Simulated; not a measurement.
# CH$_{5}$B$_{3}$: geometry relaxation

The run: geometry relaxation of CH$_{5}$B$_{3}$. Method and program: RKS PBE-D4/def2-SVP.

Figures and captions count atoms from 1; the log counts them from 0 in places.

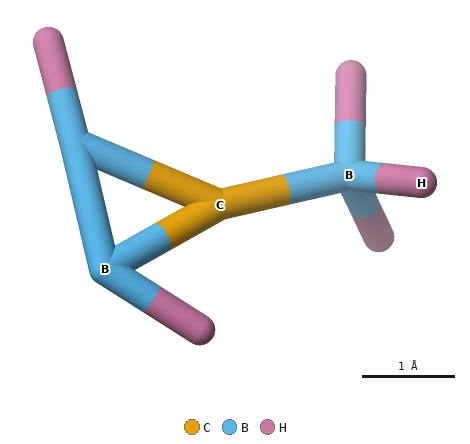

The starting structure (stick view, seen at a tilt). Bond lengths as drawn: B–B 1.46 Å, B–C 1.54 to 1.73 Å and B–H 1.15 to 1.23 Å.

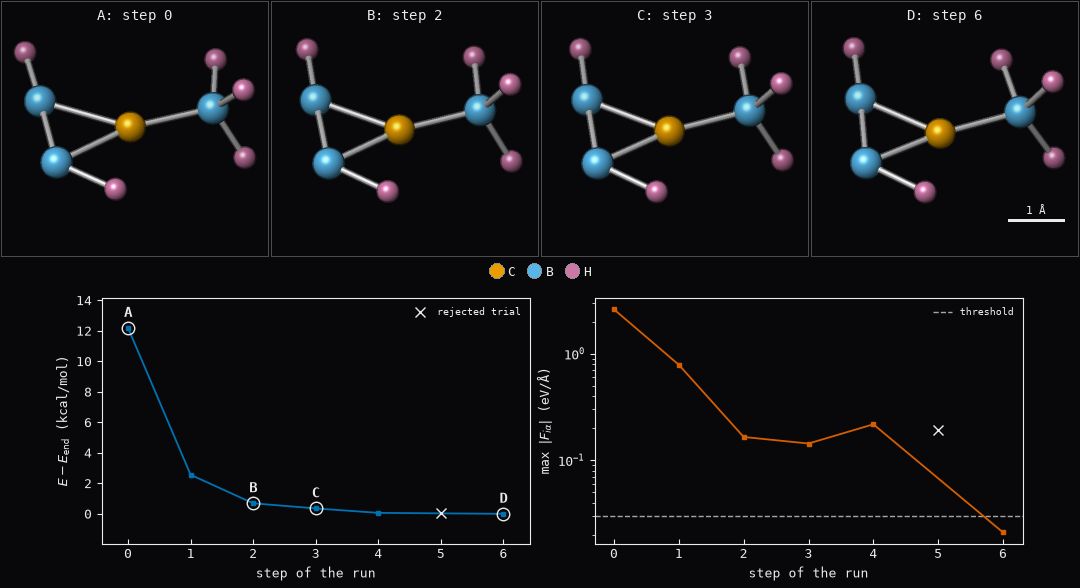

Frames of the relaxation (ball-and-stick view, seen at a tilt) above the curves, on which the letters mark them (the first geometry is step 0 here and step 1 in the log).

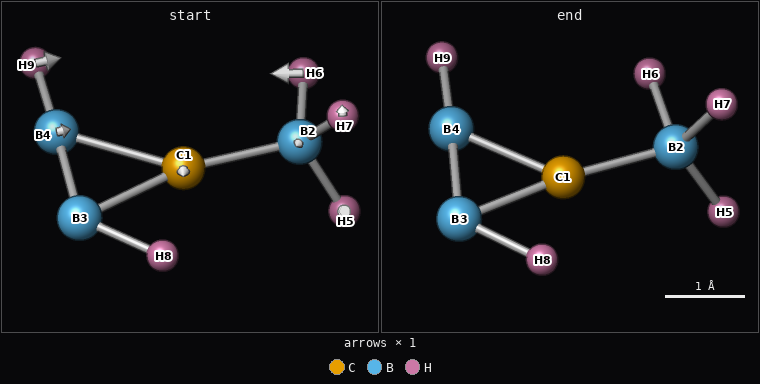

Before (left) and after (right) the relaxation, at one scale (ball-and-stick view, seen at a tilt). The white arrows give the displacements, at true length. The energy falls by 12.2 kcal/mol in 6 geometry steps. The largest force component goes from 2.6 to 0.021 eV/Å. The line search rejected the trial step at point 5 (counted from 0) and went back. The atom that moves furthest after the best rigid fit is H6 (0.43 Å). Largest moves by element: H 0.43 Å, B 0.20 Å, C 0.15 Å. Among the contacts that change: B2–H6 1.150 → 1.270 Å, C1–B4 1.727 → 1.642 Å, B2–H5 1.150 → 1.231 Å, C1–B3 1.555 → 1.491 Å. Among the angles that change: C1–B2–H6 108.6° → 93.8°, B2–C1–B4 143.2° → 131.2°, H5–B2–H7 108.6° → 118.8°. (Atoms are counted from 1 in the order of the input.)

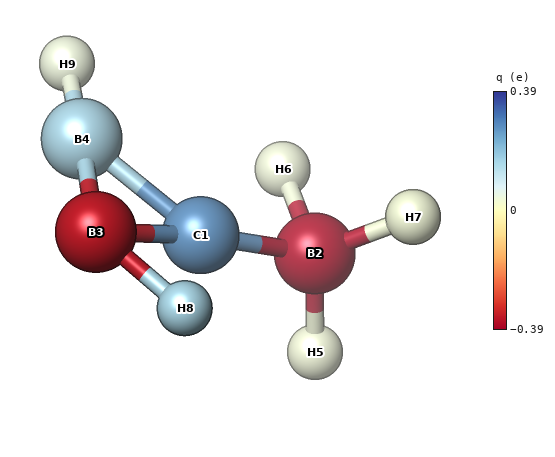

Mulliken charges, as the colour of each atom (ball-and-stick view, seen at a tilt; atoms are numbered from 1 in the order of the input). By element: C +0.27, B −0.37 to +0.16 and H +0.03 to +0.15 e.

The input and output of the run follow.

Input file
```yaml
crystal:
  periodic: [false, false, false]
  atoms:
    - {symbol: C, position_ang: [0.063684, -0.319708, -0.002243]}
    - {symbol: B, position_ang: [-0.087970, 0.982164, -0.810284]}
    - {symbol: B, position_ang: [0.298675, -1.795274, 0.428333]}
    - {symbol: B, position_ang: [-0.015885, -0.974601, 1.594310]}
    - {symbol: H, position_ang: [-0.926401, 0.914756, -1.594496]}
    - {symbol: H, position_ang: [-0.362812, 1.833323, -0.087449]}
    - {symbol: H, position_ang: [0.886754, 1.284014, -1.340661]}
    - {symbol: H, position_ang: [0.405075, -1.533906, -0.771844]}
    - {symbol: H, position_ang: [-0.267605, -0.338150, 2.554313]}
basis:
  gaussian: {orbitals: def2-SVP}
hamiltonian: {xc: pbe, dispersion: d4}
relax: {f_tol: 0.03, max_steps: 250}
```

Launch command:
```bash
dft run in.yaml --threads 2 --pin off --events-out ev --progress --plain --max-ram 4352MiB
```

Output
```
Functional definition: PBE
  name "PBE"
  cite "Perdew, Burke & Ernzerhof, Phys. Rev. Lett. 77, 3865 (1996) doi:10.1103/PhysRevLett.77.3865"
  parent pbe
  parameter kappa = 0.804
  parameter beta = 0.06672455060314922
  exchange = pbe_x(kappa = kappa, mu = beta*pi^2/3)
  correlation = pbe_c(beta = beta)
910 factors; their error is unknown
mean field evaluation 1: about -3126.2825 eV, gradient 4.5e1 eV
mean field evaluation 2: about -3093.2519 eV, gradient 9.6e1 eV
mean field evaluation 4: about -3133.5703 eV, gradient 1.3e1 eV
mean field evaluation 8: about -3134.2134 eV, gradient 3.3e-1 eV
mean field evaluation 16: about -3134.1910 eV, gradient 5.8e-5 eV
mean field -3134.19100698 eV, -115.1793950757 hartree, gradient 5.8e-5 eV, S^2 0.000000; 0 other end points of the search recorded, 0 dependent functions left out
the calculation of the forces begins
reference -3134.19104306 eV, -115.1793964016 hartree; 13, 13 occupied and 68, 68 virtual orbitals, 910 factors
relax step   1: F+E_penalty+E_count = -3134.33097037 eV  Δ(F+E_penalty+E_count) = +0.000e0 eV  max|allowed force component| = 2.605e0 eV/Å  Δτ_max = 0.0000 Å  (28 SCF iters, accepted)
these checks for a lower state are left out or cut short: starts, cluster_reference, orbital_swaps, neighbouring_geometries, increment
910 factors; their error is unknown
mean field -3134.60658472 eV, -115.1946672757 hartree, gradient 1.9e-5 eV, S^2 0.000000; 0 other end points of the search recorded, 0 dependent functions left out
the calculation of the forces begins
reference -3134.60662071 eV, -115.1946685982 hartree; 13, 13 occupied and 68, 68 virtual orbitals, 910 factors
relax step   2: F+E_penalty+E_count = -3134.74851411 eV  Δ(F+E_penalty+E_count) = -4.175e-1 eV  max|allowed force component| = 7.876e-1 eV/Å  Δτ_max = 0.1089 Å  (30 SCF iters, accepted)
these checks for a lower state are left out or cut short: starts, cluster_reference, orbital_swaps, neighbouring_geometries, increment
910 factors; their error is unknown
mean field -3134.68560591 eV, -115.1975712510 hartree, gradient 2.2e-5 eV, S^2 0.000000; 0 other end points of the search recorded, 0 dependent functions left out
the calculation of the forces begins
reference -3134.68564186 eV, -115.1975725721 hartree; 13, 13 occupied and 68, 68 virtual orbitals, 910 factors
relax step   3: F+E_penalty+E_count = -3134.82962018 eV  Δ(F+E_penalty+E_count) = -8.111e-2 eV  max|allowed force component| = 1.656e-1 eV/Å  Δτ_max = 0.1285 Å  (30 SCF iters, accepted)
these checks for a lower state are left out or cut short: starts, cluster_reference, orbital_swaps, neighbouring_geometries, increment
910 factors; their error is unknown
mean field evaluation 32: about -3134.7066 eV, gradient 2.0e0 eV
mean field -3134.69979240 eV, -115.1980925948 hartree, gradient 2.6e-5 eV, S^2 0.000000; 0 other end points of the search recorded, 0 dependent functions left out
the calculation of the forces begins
reference -3134.69982834 eV, -115.1980939156 hartree; 13, 13 occupied and 68, 68 virtual orbitals, 910 factors
relax step   4: F+E_penalty+E_count = -3134.84417465 eV  Δ(F+E_penalty+E_count) = -1.455e-2 eV  max|allowed force component| = 1.437e-1 eV/Å  Δτ_max = 0.0749 Å  (30 SCF iters, accepted)
these checks for a lower state are left out or cut short: starts, cluster_reference, orbital_swaps, neighbouring_geometries, increment
910 factors; their error is unknown
mean field -3134.71226937 eV, -115.1985511150 hartree, gradient 1.3e-5 eV, S^2 0.000000; 0 other end points of the search recorded, 0 dependent functions left out
the calculation of the forces begins
reference -3134.71230518 eV, -115.1985524311 hartree; 13, 13 occupied and 68, 68 virtual orbitals, 910 factors
relax step   5: F+E_penalty+E_count = -3134.85680687 eV  Δ(F+E_penalty+E_count) = -1.263e-2 eV  max|allowed force component| = 2.176e-1 eV/Å  Δτ_max = 0.1453 Å  (31 SCF iters, accepted)
these checks for a lower state are left out or cut short: starts, cluster_reference, orbital_swaps, neighbouring_geometries, increment
910 factors; their error is unknown
mean field -3134.71132653 eV, -115.1985164664 hartree, gradient 2.2e-5 eV, S^2 0.000000; 0 other end points of the search recorded, 0 dependent functions left out
the calculation of the forces begins
reference -3134.71136234 eV, -115.1985177822 hartree; 13, 13 occupied and 68, 68 virtual orbitals, 910 factors
relax step   6: F+E_penalty+E_count = -3134.85608153 eV  Δ(F+E_penalty+E_count) = +7.253e-4 eV  max|allowed force component| = 1.930e-1 eV/Å  Δτ_max = 0.0371 Å  (30 SCF iters, rejected (line search))
these checks for a lower state are left out or cut short: starts, cluster_reference, orbital_swaps, neighbouring_geometries, increment
910 factors; their error is unknown
mean field -3134.71517794 eV, -115.1986580029 hartree, gradient 2.3e-5 eV, S^2 0.000000; 0 other end points of the search recorded, 0 dependent functions left out
the calculation of the forces begins
reference -3134.71521377 eV, -115.1986593196 hartree; 13, 13 occupied and 68, 68 virtual orbitals, 910 factors
relax step   7: F+E_penalty+E_count = -3134.85957310 eV  Δ(F+E_penalty+E_count) = -2.766e-3 eV  max|allowed force component| = 2.107e-2 eV/Å  Δτ_max = 0.0178 Å  (31 SCF iters, accepted)
910 factors; their error is unknown
mean field evaluation 64: about -3132.0781 eV, gradient 2.5e1 eV
mean field -3134.71517794 eV, -115.1986580029 hartree, gradient 2.3e-5 eV, S^2 0.000000; 1 other end points of the search recorded, 0 dependent functions left out
the calculation of the forces begins
reference -3134.71521377 eV, -115.1986593196 hartree; 13, 13 occupied and 68, 68 virtual orbitals, 910 factors
Total energy: -3134.85960893 eV, -115.2039657440 hartree
Atom 0 at     0.099518    -0.430450    -0.101306 Å, force    -0.008810    -0.001005    -0.011292 eV/Å
Atom 1 at    -0.066443     0.886452    -0.831268 Å, force     0.005924     0.014017    -0.001440 eV/Å
Atom 2 at     0.302522    -1.810689     0.423728 Å, force     0.002093    -0.004360     0.021066 eV/Å
Atom 3 at    -0.036458    -0.809625     1.490565 Å, force    -0.004604     0.009940     0.003343 eV/Å
Atom 4 at    -1.073530     0.950871    -1.535791 Å, force     0.010858    -0.001864     0.003870 eV/Å
Atom 5 at    -0.338732     1.535773     0.225711 Å, force     0.000560    -0.004194     0.001676 eV/Å
Atom 6 at     0.986033     1.361785    -1.256885 Å, force    -0.011555    -0.001697    -0.001877 eV/Å
Atom 7 at     0.428099    -1.589073    -0.812288 Å, force     0.000568     0.001289    -0.005578 eV/Å
Atom 8 at    -0.307494    -0.042427     2.367513 Å, force     0.004967    -0.012126    -0.009768 eV/Å
Dipole moment:     0.053512    -0.359039     0.138092 e Å
```

Trajectory as extended XYZ (Å, eV, eV/Å), 7 frames, from step=1 to step=7
```
9
Properties=species:S:1:pos:R:3:forces:R:3 step=1 energy=-3134.33097
C     0.0637   -0.3197   -0.0022    0.1412  -1.2748   0.8129
B    -0.0880    0.9822   -0.8103    0.4395  -2.6046   0.7496
B     0.2987   -1.7953    0.4283    0.0471   0.6357  -1.3163
B    -0.0159   -0.9746    1.5943   -0.2051   0.9109   0.1905
H    -0.9264    0.9148   -1.5945   -1.7837  -0.2853  -1.2175
H    -0.3628    1.8333   -0.0874   -0.5561   1.5731   1.6437
H     0.8868    1.2840   -1.3407    2.0048   0.4814  -0.6901
H     0.4051   -1.5339   -0.7718    0.0234   0.1989  -0.4700
H    -0.2676   -0.3382    2.5543   -0.1113   0.3647   0.2972
9
Properties=species:S:1:pos:R:3:forces:R:3 step=2 energy=-3134.74851
C     0.0695   -0.3412   -0.0135    0.1038  -0.7855   0.3756
B    -0.0813    0.9459   -0.8018    0.1650  -0.7876   0.0180
B     0.3007   -1.7814    0.3938   -0.0389   0.3593  -0.2452
B    -0.0219   -0.9303    1.5707   -0.0257   0.2955  -0.2540
H    -1.0002    0.8679   -1.5803   -0.5580  -0.0384  -0.3028
H    -0.3688    1.7951    0.0143   -0.1853   0.4915   0.5949
H     0.9665    1.2669   -1.3069    0.5869   0.1921  -0.1467
H     0.4099   -1.5222   -0.8210   -0.0199   0.1456  -0.0583
H    -0.2810   -0.2480    2.5146   -0.0278   0.1275   0.0185
9
Properties=species:S:1:pos:R:3:forces:R:3 step=3 energy=-3134.82962
C     0.0801   -0.3786   -0.0354    0.0433  -0.1656  -0.0770
B    -0.0748    0.9156   -0.7998    0.0063   0.0045  -0.0800
B     0.3040   -1.7892    0.3850   -0.0007  -0.0996   0.1508
B    -0.0259   -0.8899    1.5348   -0.0143   0.1272  -0.0873
H    -1.0578    0.8660   -1.5515    0.0716   0.0668   0.0344
H    -0.3677    1.7347    0.1055    0.0008  -0.0305   0.0455
H     1.0105    1.2835   -1.2678   -0.0946   0.0338   0.0093
H     0.4179   -1.5437   -0.8386   -0.0319   0.1166   0.0724
H    -0.2929   -0.1456    2.4378    0.0195  -0.0531  -0.0680
9
Properties=species:S:1:pos:R:3:forces:R:3 step=4 energy=-3134.84418
C     0.0865   -0.3996   -0.0528    0.0411  -0.1222  -0.1143
B    -0.0719    0.9022   -0.8028   -0.0100   0.1268  -0.1437
B     0.3047   -1.8021    0.3979   -0.0018  -0.0836   0.1332
B    -0.0286   -0.8690    1.5205   -0.0101   0.0841  -0.0466
H    -1.0612    0.8980   -1.5496    0.0900   0.0205   0.0856
H    -0.3612    1.6763    0.1520    0.0161  -0.0703  -0.0072
H     1.0006    1.3134   -1.2677   -0.1072  -0.0196   0.0573
H     0.4215   -1.5633   -0.8281   -0.0226   0.0989   0.0244
H    -0.2969   -0.1032    2.4005    0.0046  -0.0344   0.0114
9
Properties=species:S:1:pos:R:3:forces:R:3 step=5 energy=-3134.85681
C     0.0984   -0.4302   -0.0935    0.0127  -0.0743   0.0018
B    -0.0654    0.8829   -0.8252   -0.0467   0.2176  -0.0128
B     0.3047   -1.8146    0.4200   -0.0102   0.0064   0.0719
B    -0.0352   -0.8223    1.4944   -0.0043   0.0517  -0.0425
H    -1.0747    0.9445   -1.5364    0.0944  -0.0136   0.0626
H    -0.3436    1.5529    0.2268    0.0359  -0.0924  -0.1177
H     0.9904    1.3581   -1.2573   -0.0906  -0.0484   0.0356
H     0.4250   -1.5817   -0.8126    0.0086  -0.0108  -0.0481
H    -0.3061   -0.0370    2.3538    0.0003  -0.0363   0.0492
9
Properties=species:S:1:pos:R:3:forces:R:3 step=6 energy=-3134.85608 accepted=F
C     0.0945   -0.4344   -0.1115    0.0326   0.1401  -0.0911
B    -0.0686    0.8915   -0.8304    0.0024  -0.1194  -0.0753
B     0.2997   -1.8065    0.4274   -0.0015  -0.0468   0.0029
B    -0.0435   -0.7903    1.4802    0.0486  -0.1930   0.0249
H    -1.0792    0.9582   -1.5294    0.0031   0.0235   0.0098
H    -0.3281    1.5310    0.2340   -0.0100   0.0031   0.0308
H     0.9823    1.3632   -1.2628   -0.0023   0.0117   0.0147
H     0.4471   -1.6116   -0.8117   -0.0381   0.0726   0.0601
H    -0.3108   -0.0486    2.3741   -0.0349   0.1083   0.0233
9
Properties=species:S:1:pos:R:3:forces:R:3 step=7 energy=-3134.85957
C     0.0995   -0.4304   -0.1013   -0.0088  -0.0010  -0.0113
B    -0.0664    0.8865   -0.8313    0.0059   0.0140  -0.0014
B     0.3025   -1.8107    0.4237    0.0021  -0.0044   0.0211
B    -0.0365   -0.8096    1.4906   -0.0046   0.0099   0.0033
H    -1.0735    0.9509   -1.5358    0.0109  -0.0019   0.0039
H    -0.3387    1.5358    0.2257    0.0006  -0.0042   0.0017
H     0.9860    1.3618   -1.2569   -0.0116  -0.0017  -0.0019
H     0.4281   -1.5891   -0.8123    0.0006   0.0013  -0.0056
H    -0.3075   -0.0424    2.3675    0.0050  -0.0121  -0.0098
```

Key numbers

```json
{"quantity": "outcome", "value": "converged"}
{"quantity": "total energy", "value": "−3134.8596 eV"}
{"quantity": "mean-field energy", "value": "−3134.7152 eV"}
{"quantity": "dispersion energy", "value": "−0.1444 eV"}
{"quantity": "SCF solution under orbital rotations", "value": "stable"}
{"quantity": "largest force (length of the vector) at the end", "value": "0.022 eV/Å"}
{"quantity": "dipole moment", "value": "1.87 D"}
{"quantity": "hardware", "value": "2 threads of Intel Xeon @ 2.50GHz, 11 GiB of memory available, shared host"}
{"quantity": "wall time", "value": "15 s (CPU time 25 s)"}
{"quantity": "peak memory", "value": "0.12 GiB"}
```
